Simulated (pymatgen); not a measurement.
# Diffraction lines of Mg

Mg is hexagonal, space group P6₃/mmc (No. 194). This is a computed pattern, not a measured one: kinematic X-ray intensities for Cu Kα₁ radiation (1.5406 Å) from 10° to 70°, with a B factor of 0.5 Å² and neutral spherical atoms. Lines under 1 % of the strongest are left out.

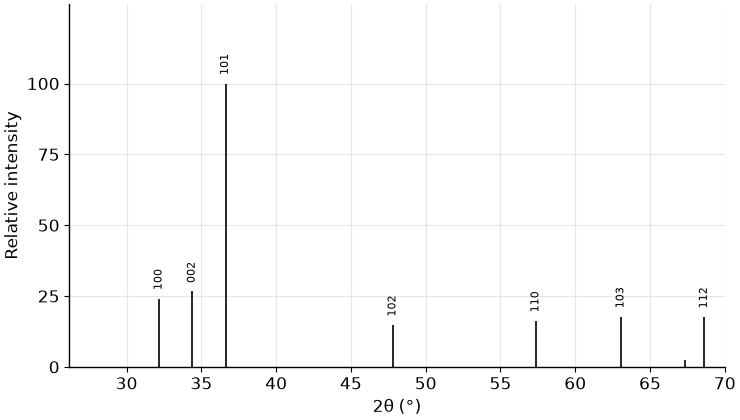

## Questions

1. (100) stands at 32.18° and (002) at 34.40°. What are a and c of this hexagonal cell?
2. Which spacing of lattice planes gives the strongest line?
3. Where would the line at 34.40° stand with Cr Kα radiation (2.291 Å)?

## Answers

1. (100) gives a = d√(4(h² + hk + k²)/3) = 2.779 × 1.155 = 3.21 Å; (002) gives c = 2d = 2 × 2.605 = 5.21 Å.
2. d = λ / (2 sin θ) = 1.5406 / (2 × sin 18.305°) = 2.453 Å; the planes are (101).
3. The spacing stays at 2.605 Å, so sin θ = 2.291 / (2 × 2.605) = 0.4397 and 2θ = 52.2°.

Cost of the run (pymatgen, X-ray powder pattern, Mg): 2.8 s of wall time on 1 thread of Arm Neoverse N1, shared host.
